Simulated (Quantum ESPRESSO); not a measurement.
# Monolayer T-ZrS2: surface electronic structure, part 3 of 3

Aim: the bands that angle-resolved photoemission would see on monolayer T-ZrS2, and the vacuum level.

Quantum ESPRESSO 7.5; DFT, PBEsol, plane waves, ultrasoft GBRV pseudopotentials, scalar-relativistic.

So far, gap on the k-mesh (eV): step 2 (relaxation) 1.03; step 3 (self-consistent run) 1.04.

## 5. Bands by layer

The bands are solved at chosen points on the fixed potential, and their plane-wave coefficients give each state's share by layer.

bands.in reads:

```
&control
  calculation = 'bands'
  prefix = 'pes'
  outdir = './tmp'
  pseudo_dir = './pp'
  verbosity = 'high'
/
&system
  ibrav = 0
  nat = 3
  ntyp = 2
  ecutwfc = 40.0
  ecutrho = 200.0
  occupations = 'smearing'
  nbnd = 20
  smearing = 'fd'
  degauss = 0.00147
/
&electrons
  conv_thr = 1.8e-08
  mixing_beta = 0.3
  electron_maxstep = 120
  mixing_mode = 'local-TF'
  diago_full_acc = .true.
/
ATOMIC_SPECIES
S 32.0600 s_pbesol_v1.4.uspp.F.UPF
Zr 91.2240 zr_pbesol_v1.uspp.F.UPF
CELL_PARAMETERS angstrom
 3.629999010 0.000000000 0.000000000
 -1.814999510 3.143669900 0.000000000
 0.000000000 0.000000000 17.915638700
ATOMIC_POSITIONS crystal
S 0.333333330 0.666666670 0.580689410
Zr 0.000000000 0.000000000 0.500000000
S 0.666666670 0.333333330 0.419310590
K_POINTS crystal
48
 0.33333333 0.33333333 0.00000000 1
 0.31666667 0.31666667 0.00000000 1
 0.30000000 0.30000000 0.00000000 1
 0.28333333 0.28333333 0.00000000 1
 0.26666667 0.26666667 0.00000000 1
 0.25000000 0.25000000 0.00000000 1
 ! [... 40 more points ...]
 0.36666667 0.26666667 0.00000000 1
 0.35000000 0.30000000 0.00000000 1
```

On the command line:

```
$ OMP_NUM_THREADS=1 mpirun -n 4 pw.x -nk 4 -in bands.in > bands.out
```

The program printed:

```text
[banner, memory and clock lines left out]
Program PWSCF v.7.5 starts

          URL

     Atomic positions and unit cell read from directory:
     ./tmp/pes.save/

     Message from routine setup:
     using ibrav=0 with symmetry is DISCOURAGED, use correct ibrav instead

     G-vector sticks info

     bravais-lattice index     =            0
     lattice parameter (alat)  =       6.8597  a.u.
     unit-cell volume          =    1379.6608 (a.u.)^3
     number of atoms/cell      =            3
     number of atomic types    =            2
     number of electrons       =        24.00
     number of Kohn-Sham states=           20
     kinetic-energy cutoff     =      40.0000  Ry
     charge density cutoff     =     200.0000  Ry
     Exchange-correlation= SLA  PW   PSX  PSC
                           (   1   4  10   8   0   0   0)

     celldm(1)=   6.859704  celldm(2)=   0.000000  celldm(3)=   0.000000
     celldm(4)=   0.000000  celldm(5)=   0.000000  celldm(6)=   0.000000

     crystal axes: (cart. coord. in units of alat)
               a(1) = (   1.000000   0.000000   0.000000 )
               a(2) = (  -0.500000   0.866025   0.000000 )
               a(3) = (   0.000000   0.000000   4.935439 )

     reciprocal axes: (cart. coord. in units 2 pi/alat)
               b(1) = (  1.000000  0.577351 -0.000000 )
               b(2) = (  0.000000  1.154701  0.000000 )
               b(3) = (  0.000000 -0.000000  0.202616 )

     PseudoPot. # 1 for S  read from file:
     ./pp/s_pbesol_v1.4.uspp.F.UPF
     Pseudo is Ultrasoft + core correction, Zval =  6.0
     Generated by new atomic code, or converted to UPF format
     Using radial grid of  907 points,  6 beta functions with:
                l(1) =   0
                l(2) =   0
                l(3) =   1
                l(4) =   1
                l(5) =   2
                l(6) =   2
     Q(r) pseudized with  8 coefficients,  rinner =    1.300   1.300   1.300
                                                       1.300   1.300

     PseudoPot. # 2 for Zr read from file:
     ./pp/zr_pbesol_v1.uspp.F.UPF
     Pseudo is Ultrasoft + core correction, Zval = 12.0
     Generated by new atomic code, or converted to UPF format
     Using radial grid of  887 points,  6 beta functions with:
                l(1) =   0
                l(2) =   0
                l(3) =   1
                l(4) =   1
                l(5) =   2
                l(6) =   2
     Q(r) pseudized with  6 coefficients,  rinner =    1.200   1.200   1.200
                                                       1.200   1.200

     atomic species   valence    mass     pseudopotential
     S                 6.00    32.06000     S ( 1.00)
     Zr               12.00    91.22400     Zr( 1.00)

     12 Sym. Ops., with inversion, found

                                    s                        frac. trans.

      isym =  1     identity

 cryst.   s( 1) = (     1          0          0      )
                  (     0          1          0      )
                  (     0          0          1      )

 cart.    s( 1) = (  1.0000000  0.0000000  0.0000000 )
                  (  0.0000000  1.0000000  0.0000000 )
                  (  0.0000000  0.0000000  1.0000000 )

      isym =  2     180 deg rotation - cart. axis [1,0,0]

 cryst.   s( 2) = (     1          0          0      )
                  (    -1         -1          0      )
                  (     0          0         -1      )

 cart.    s( 2) = (  1.0000000  0.0000000  0.0000000 )
                  (  0.0000000 -1.0000000  0.0000000 )
                  (  0.0000000  0.0000000 -1.0000000 )

      isym =  3     120 deg rotation - cryst. axis [0,0,1]

 cryst.   s( 3) = (     0          1          0      )
                  (    -1         -1          0      )
                  (     0          0          1      )

 cart.    s( 3) = ( -0.5000000 -0.8660258  0.0000000 )
                  (  0.8660250 -0.5000000  0.0000000 )
                  (  0.0000000  0.0000000  1.0000000 )

      isym =  4     120 deg rotation - cryst. axis [0,0,-1]

 cryst.   s( 4) = (    -1         -1          0      )
                  (     1          0          0      )
                  (     0          0          1      )

 cart.    s( 4) = ( -0.5000000  0.8660258  0.0000000 )
                  ( -0.8660250 -0.5000000  0.0000000 )
                  (  0.0000000  0.0000000  1.0000000 )

      isym =  5     180 deg rotation - cryst. axis [0,1,0]

 cryst.   s( 5) = (    -1         -1          0      )
[...]
cart.    s( 5) = ( -0.5000000 -0.8660258  0.0000000 )
[...]
isym =  6     180 deg rotation - cryst. axis [1,1,0]

 cryst.   s( 6) = (     0          1          0      )
[...]
cart.    s( 6) = ( -0.5000000  0.8660258  0.0000000 )
[...]
isym =  7     inversion

 cryst.   s( 7) = (    -1          0          0      )
[...]
cart.    s( 7) = ( -1.0000000 -0.0000000  0.0000000 )
[...]
isym =  8     inv. 180 deg rotation - cart. axis [1,0,0]

 cryst.   s( 8) = (    -1          0          0      )
[...]
cart.    s( 8) = ( -1.0000000 -0.0000000  0.0000000 )
[...]
isym =  9     inv. 120 deg rotation - cryst. axis [0,0,1]

 cryst.   s( 9) = (     0         -1          0      )
[...]
cart.    s( 9) = (  0.5000000  0.8660258  0.0000000 )
[...]
isym = 10     inv. 120 deg rotation - cryst. axis [0,0,-1]

 cryst.   s(10) = (     1          1          0      )
[...]
cart.    s(10) = (  0.5000000 -0.8660258  0.0000000 )
[...]
isym = 11     inv. 180 deg rotation - cryst. axis [0,1,0]

 cryst.   s(11) = (     1          1          0      )
                  (     0         -1          0      )
                  (     0          0          1      )

 cart.    s(11) = (  0.5000000  0.8660258  0.0000000 )
                  (  0.8660250 -0.5000000  0.0000000 )
                  (  0.0000000  0.0000000  1.0000000 )

      isym = 12     inv. 180 deg rotation - cryst. axis [1,1,0]

 cryst.   s(12) = (     0         -1          0      )
                  (    -1          0          0      )
                  (     0          0          1      )

 cart.    s(12) = (  0.5000000 -0.8660258  0.0000000 )
                  ( -0.8660250 -0.5000000  0.0000000 )
                  (  0.0000000  0.0000000  1.0000000 )

   Cartesian axes

     site n.     atom                  positions (alat units)
         1        S      tau(   1) = (  -0.0000000   0.5773500   2.8659572  )
[...]
k(    7) = (   0.2333333   0.4041454   0.0000000), wk =   0.0416667
        k(    8) = (   0.2166667   0.3752779   0.0000000), wk =   0.0416667
        k(    9) = (   0.2000000   0.3464103   0.0000000), wk =   0.0416667
        k(   10) = (   0.1833333   0.3175428   0.0000000), wk =   0.0416667
        k(   11) = (   0.1666667   0.2886753   0.0000000), wk =   0.0416667
        k(   12) = (   0.1500000   0.2598077   0.0000000), wk =   0.0416667
        k(   13) = (   0.1333333   0.2309402   0.0000000), wk =   0.0416667
        k(   14) = (   0.1166667   0.2020727   0.0000000), wk =   0.0416667
        k(   15) = (   0.1000000   0.1732052   0.0000000), wk =   0.0416667
        k(   16) = (   0.0833333   0.1443376   0.0000000), wk =   0.0416667
[...]
cryst. coord.
[...]
k(   41) = (   0.4666667   0.0666667   0.0000000), wk =   0.0416667
        k(   42) = (   0.4500000   0.1000000   0.0000000), wk =   0.0416667
        k(   43) = (   0.4333333   0.1333333   0.0000000), wk =   0.0416667
        k(   44) = (   0.4166667   0.1666667   0.0000000), wk =   0.0416667
        k(   45) = (   0.4000000   0.2000000   0.0000000), wk =   0.0416667
        k(   46) = (   0.3833333   0.2333333   0.0000000), wk =   0.0416667
        k(   47) = (   0.3666667   0.2666667   0.0000000), wk =   0.0416667
        k(   48) = (   0.3500000   0.3000000   0.0000000), wk =   0.0416667

     Dense  grid:    65961 G-vectors     FFT dimensions: (  32,  32, 160)

     Smooth grid:    47111 G-vectors     FFT dimensions: (  27,  27, 144)

     Dynamical RAM for                 wfc:       1.80 MB

     Dynamical RAM for     wfc (w. buffer):       1.80 MB

     Dynamical RAM for           str. fact:       2.01 MB

     Dynamical RAM for           local pot:       0.00 MB

     Dynamical RAM for          nlocal pot:       4.86 MB

     Dynamical RAM for                qrad:       2.27 MB

     Dynamical RAM for          rho,v,vnew:       6.77 MB

     Dynamical RAM for           G-vectors:       4.13 MB

     Dynamical RAM for          h,s,v(r/c):       0.07 MB

     Dynamical RAM for          <psi|beta>:       0.02 MB

     Dynamical RAM for                 psi:       3.60 MB

     Dynamical RAM for                hpsi:       3.60 MB

     Dynamical RAM for                spsi:       3.60 MB

     Dynamical RAM for      wfcinit/wfcrot:       3.61 MB

     Dynamical RAM for           addusdens:      48.06 MB

     The potential is recalculated from file :
     ./tmp/pes.save/charge-density

     negative rho (up, down):  6.305E-02 0.000E+00
     Starting wfcs are   21 randomized atomic wfcs

     Band Structure Calculation
     Davidson diagonalization with overlap

     Computing kpt #:     1  of    12 on this pool

     Computing kpt #:     2  of    12 on this pool

     Computing kpt #:     3  of    12 on this pool

     Computing kpt #:     4  of    12 on this pool

     Computing kpt #:     5  of    12 on this pool

     Computing kpt #:     6  of    12 on this pool

     Computing kpt #:     7  of    12 on this pool

     Computing kpt #:     8  of    12 on this pool

     Computing kpt #:     9  of    12 on this pool

     Computing kpt #:    10  of    12 on this pool

     Computing kpt #:    11  of    12 on this pool

     Computing kpt #:    12  of    12 on this pool

     ethr =  7.50E-11,  avg # of iterations = 62.4

     End of band structure calculation

          k = 0.3333 0.5774 0.0000 (  5889 PWs)   bands (ev):

   -50.6209 -28.8014 -28.8013 -28.6897 -13.2304 -13.2304  -5.3166  -5.3166
    -5.1574  -3.8341  -3.8341  -3.5729   0.4431   1.2367   1.2367   3.4694
     3.4694   6.6760   7.0945   7.1581

          k = 0.3167 0.5485 0.0000 (  5887 PWs)   bands (ev):

   -50.6210 -28.8159 -28.7853 -28.6900 -13.2600 -13.2062  -5.4148  -5.3137
    -5.0393  -3.8829  -3.8280  -3.5330   0.4277   1.1600   1.3244   3.2977
     3.6607   6.6626   6.8756   7.0234

          k = 0.3000 0.5196 0.0000 (  5897 PWs)   bands (ev):

   -50.6213 -28.8272 -28.7689 -28.6908 -13.2869 -13.1969  -5.5275  -5.3034
    -4.8711  -3.9588  -3.8451  -3.4450   0.3971   1.0759   1.4232   3.1493
     3.8598   6.6211   6.6412   6.8498

          k = 0.2833 0.4907 0.0000 (  5887 PWs)   bands (ev):

   -50.6219 -28.8347 -28.7526 -28.6923 -13.3101 -13.2051  -5.6017  -5.2909
    -4.7081  -4.0254  -3.8869  -3.3361   0.3643   0.9874   1.5119   3.0303
     4.0393   6.4286   6.5257   6.7148

          k = 0.2667 0.4619 0.0000 (  5923 PWs)   bands (ev):

   -50.6227 -28.8382 -28.7366 -28.6943 -13.3290 -13.2322  -5.6316  -5.2819
    -4.5617  -4.0654  -3.9505  -3.2148   0.3307   0.8965   1.5830   2.9383
     4.1644   6.2575   6.3764   6.6498

          k = 0.2500 0.4330 0.0000 (  5925 PWs)   bands (ev):

   -50.6237 -28.8372 -28.7216 -28.6965 -13.3432 -13.2783  -5.6161  -5.2804
    -4.4457  -4.0692  -4.0251  -3.0853   0.2937   0.8050   1.6399   2.8622
     4.1976   6.1455   6.2177   6.6187

          k = 0.2333 0.4041 0.0000 (  5911 PWs)   bands (ev):

   -50.6251 -28.8317 -28.7104 -28.6962 -13.3525 -13.3426  -5.5565  -5.2875
    -4.3906  -4.0801  -4.0330  -2.9511   0.2519   0.7143   1.6880   2.7901
     4.1203   6.0434   6.0831   6.6153

          k = 0.2167 0.3753 0.0000 (  5913 PWs)   bands (ev):

   -50.6266 -28.8219 -28.7095 -28.6869 -13.4232 -13.3569  -5.4567  -5.2997
    -4.4324  -4.0759  -3.9577  -2.8164   0.2078   0.6264   1.7257   2.7200
     3.9488   5.8378   6.0189   6.6100

          k = 0.2000 0.3464 0.0000 (  5911 PWs)   bands (ev):

[...]
3.7191   5.6085   5.9006   6.4850

          k = 0.1833 0.3175 0.0000 (  5917 PWs)   bands (ev):

[...]
3.4656   5.3715   5.7243   6.2832

          k = 0.1667 0.2887 0.0000 (  5893 PWs)   bands (ev):

[...]
3.2161   5.1384   5.5163   6.0610

          k = 0.1500 0.2598 0.0000 (  5883 PWs)   bands (ev):

[...]
2.9939   4.9149   5.3001   5.8343

          k = 0.1333 0.2309 0.0000 (  5871 PWs)   bands (ev):

[...]
2.8325   4.7033   5.0892   5.6085

          k = 0.1167 0.2021 0.0000 (  5859 PWs)   bands (ev):

[...]
2.9357   4.5035   4.8905   5.3864

          k = 0.1000 0.1732 0.0000 (  5845 PWs)   bands (ev):

[...]
3.0403   4.3143   4.7077   5.1721

          k = 0.0833 0.1443 0.0000 (  5845 PWs)   bands (ev):

[...]
3.1384   4.1344   4.5426   4.9736

[...]
k = 0.4667 0.3464 0.0000 (  5902 PWs)   bands (ev):

[...]
4.5563   4.5734   5.3791   6.7106

          k = 0.4500 0.3753 0.0000 (  5893 PWs)   bands (ev):

[...]
4.5144   4.7967   5.5355   6.9068

          k = 0.4333 0.4041 0.0000 (  5901 PWs)   bands (ev):

[...]
4.4292   5.0741   5.7407   7.1419

          k = 0.4167 0.4330 0.0000 (  5899 PWs)   bands (ev):

[...]
4.3169   5.3809   5.9786   7.1608

          k = 0.4000 0.4619 0.0000 (  5883 PWs)   bands (ev):

   -50.6220 -28.8579 -28.7270 -28.6927 -13.4113 -13.1049  -5.9105  -5.1974
    -4.3717  -4.0593  -3.9138  -3.2855   0.0226   1.3913   1.4093   3.1366
     4.1785   5.7111   6.2242   7.1253

          k = 0.3833 0.4907 0.0000 (  5901 PWs)   bands (ev):

   -50.6216 -28.8455 -28.7463 -28.6916 -13.3605 -13.1350  -5.7612  -5.2494
    -4.5813  -3.9868  -3.9217  -3.3609   0.1940   1.2865   1.3879   3.1334
     4.0176   6.0588   6.4409   7.1284

          k = 0.3667 0.5196 0.0000 (  5891 PWs)   bands (ev):

   -50.6212 -28.8317 -28.7657 -28.6906 -13.3111 -13.1667  -5.5995  -5.2864
    -4.8121  -3.9158  -3.8921  -3.4482   0.3324   1.2118   1.3532   3.1914
     3.8399   6.4173   6.5886   7.1695

          k = 0.3500 0.5485 0.0000 (  5899 PWs)   bands (ev):

   -50.6210 -28.8169 -28.7844 -28.6900 -13.2665 -13.1989  -5.4334  -5.3084
    -5.0254  -3.8582  -3.8545  -3.5321   0.4179   1.1919   1.3023   3.3072
     3.6538   6.6584   6.7784   7.2027

     XML data file, pseudopotentials, collected wavefunctions

                                        0.00s GPU  (     790 calls)
```

Run time: 22 s. Hardware: 4 MPI ranks of Intel Xeon at 2.60GHz (Ice Lake), shared host.

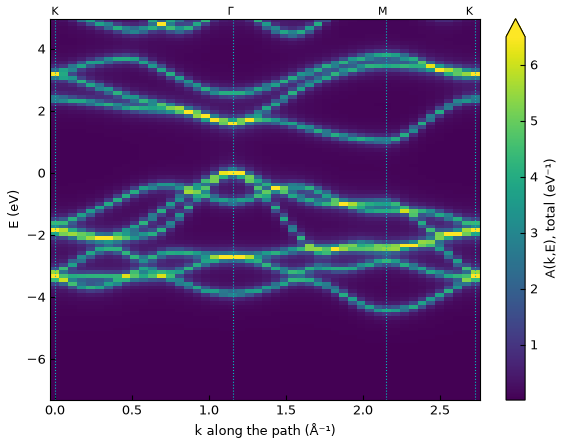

A(k,E), total over k along the path and E. Zero: valence-band maximum.

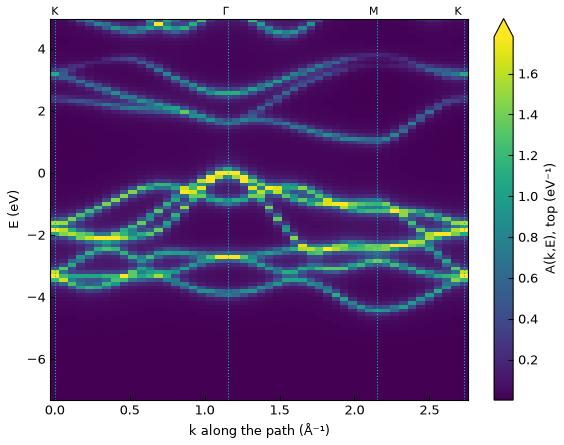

A(k,E), top over k along the path and E. Zero: valence-band maximum.

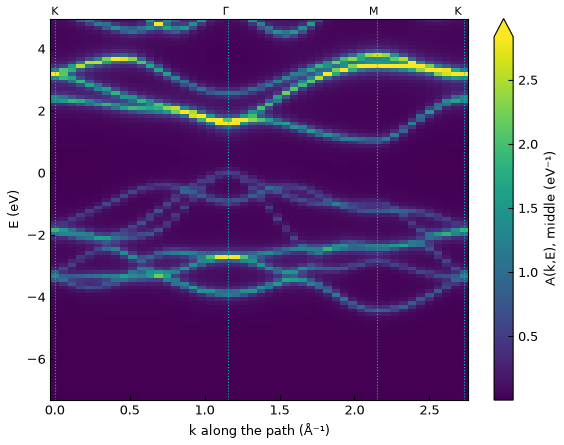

A(k,E), middle over k along the path and E. Zero: valence-band maximum.

Peaks of A(k,E) at the labelled points: for each region the eleven nearest the zero at most, each over 6 % of that point's highest, and the highest may be left out; weight and spread sum the levels within three half widths or 0.3 eV, so near peaks share levels. Peaks of the spectral function, the first 40 of 60 rows:

| point | weight on | E (eV) | A (1/eV) | weight near the peak | rms spread of levels (eV) |
| --- | --- | --- | --- | --- | --- |
| K | total | -3.36 | 8.766 | 3 | 0.075 |
| K | total | -3.24 | 5.735 | 3 | 0.075 |
| K | total | -1.88 | 8.298 | 3 | 0.123 |
| K | total | -1.62 | 4.646 | 3 | 0.123 |
| K | total | 2.4 | 4.015 | 1 | 0 |
| K | total | 3.18 | 7.995 | 2 | 0 |
| K | top | -3.36 | 2.367 | 0.84 | 0.077 |
| K | top | -3.22 | 1.691 | 0.84 | 0.077 |
| K | top | -1.88 | 2.274 | 0.914 | 0.129 |
| K | top | -1.62 | 1.671 | 0.914 | 0.129 |
| K | top | 2.4 | 0.361 | 0.088 | 0 |
| K | top | 3.18 | 1.073 | 0.268 | 0 |
| K | middle | -3.36 | 1.538 | 0.492 | 0.07 |
| K | middle | -1.88 | 2.236 | 0.611 | 0.073 |
| K | middle | 2.4 | 2.052 | 0.511 | 0 |
| K | middle | 3.18 | 4.181 | 1.047 | 0 |
| Γ | total | -3.88 | 3.981 | 1 | 0 |
| Γ | total | -2.7 | 7.989 | 2 | 0 |
| Γ | total | -0.92 | 4.07 | 1 | 0 |
| Γ | total | 0 | 8.017 | 2 | 0 |
| Γ | total | 1.62 | 7.946 | 2 | 0 |
| Γ | total | 2.56 | 4.015 | 1 | 0 |
| Γ | top | -3.88 | 0.984 | 0.247 | 0 |
| Γ | top | -2.7 | 1.803 | 0.451 | 0 |
| Γ | top | -0.92 | 1.229 | 0.301 | 0 |
| Γ | top | 0 | 3.161 | 0.791 | 0 |
| Γ | top | 1.62 | 0.842 | 0.209 | 0 |
| Γ | top | 2.56 | 1.094 | 0.275 | 0 |
| Γ | middle | -3.88 | 1.615 | 0.407 | 0 |
| Γ | middle | -2.7 | 2.884 | 0.723 | 0 |
| Γ | middle | -0.92 | 0.818 | 0.201 | 0 |
| Γ | middle | 0 | 0.529 | 0.128 | 0 |
| Γ | middle | 1.62 | 4.516 | 1.143 | 0 |
| Γ | middle | 2.56 | 0.971 | 0.237 | 0 |
| M | total | -4.42 | 4.008 | 1 | 0 |
| M | total | -2.84 | 4.302 | 1 | 0 |
| M | total | -2.48 | 5.375 | 2 | 0.064 |
| M | total | -2.38 | 5.31 | 2 | 0.064 |
| M | total | -1.22 | 4.335 | 2 | 0.133 |
| M | total | -0.96 | 4.294 | 2 | 0.133 |

States with weight above 0.08 nearest the zero at K of the zone, within the window kept, -4.4 to 4.9 eV (levels that the program groups as degenerate share a row):

| E (eV) | weight, total | weight, top | weight, middle |
| --- | --- | --- | --- |
| -3.37 | 2.00 | 0.53 | 0.36 |
| -3.21 | 1.00 | 0.31 | 0.13 |
| -1.89 | 2.00 | 0.54 | 0.56 |
| -1.63 | 1.00 | 0.38 | 0.05 |
| 2.39 | 1.00 | 0.09 | 0.51 |
| 3.18 | 2.00 | 0.27 | 1.05 |

States with weight above 0.08 nearest the zero at Γ of the zone, within the window kept, -4.4 to 4.9 eV (levels that the program groups as degenerate share a row):

| E (eV) | weight, total | weight, top | weight, middle |
| --- | --- | --- | --- |
| -3.89 | 1.00 | 0.25 | 0.41 |
| -2.70 | 2.00 | 0.45 | 0.72 |
| -0.92 | 1.00 | 0.30 | 0.20 |
| 0.00 | 2.00 | 0.79 | 0.13 |
| 1.63 | 2.00 | 0.21 | 1.14 |
| 2.57 | 1.00 | 0.28 | 0.24 |

States with weight above 0.08 nearest the zero at M of the zone, within the window kept, -4.4 to 4.9 eV (levels that the program groups as degenerate share a row):

| E (eV) | weight, total | weight, top | weight, middle |
| --- | --- | --- | --- |
| -4.42 | 1.00 | 0.25 | 0.23 |
| -2.84 | 1.00 | 0.33 | 0.13 |
| -2.49 | 1.00 | 0.25 | 0.17 |
| -2.36 | 1.00 | 0.27 | 0.28 |
| -1.22 | 1.00 | 0.30 | 0.20 |
| -0.95 | 1.00 | 0.33 | 0.10 |
| 1.04 | 1.00 | 0.21 | 0.29 |
| 3.46 | 1.00 | 0.02 | 0.80 |
| 3.79 | 1.00 | 0.05 | 0.64 |

## 6. Summary of results

* ionisation potential: 6.38 eV
* electron affinity (Kohn–Sham): 5.34 eV

What this shows: The valence top of monolayer T-ZrS2 lies 6.38 eV below the vacuum and the lowest empty level 5.34 eV. The gap on the path is indirect, from Γ to M. The in-plane lattice is the parent's, not this functional's own, and band edges are sensitive to such strain. The affinity uses the Kohn–Sham gap, which is too small, so the true affinity is lower and the true ionisation potential usually higher.

[Logs are printed without paths, hosts, clocks, repeated set-up lines and the standing remarks that a program may print on its own settings, such as how far it seeks lower states.]

[Hosts, paths, dates, database ids (printed as entryN), source tags and the programs' standing remarks are cut or masked in the printed files.]

[Maps of the electrostatic potential energy from the unnamed code leave out the sawtooth potential of an applied field or a dipole correction, so their vacuum need not be flat; work functions include it.]
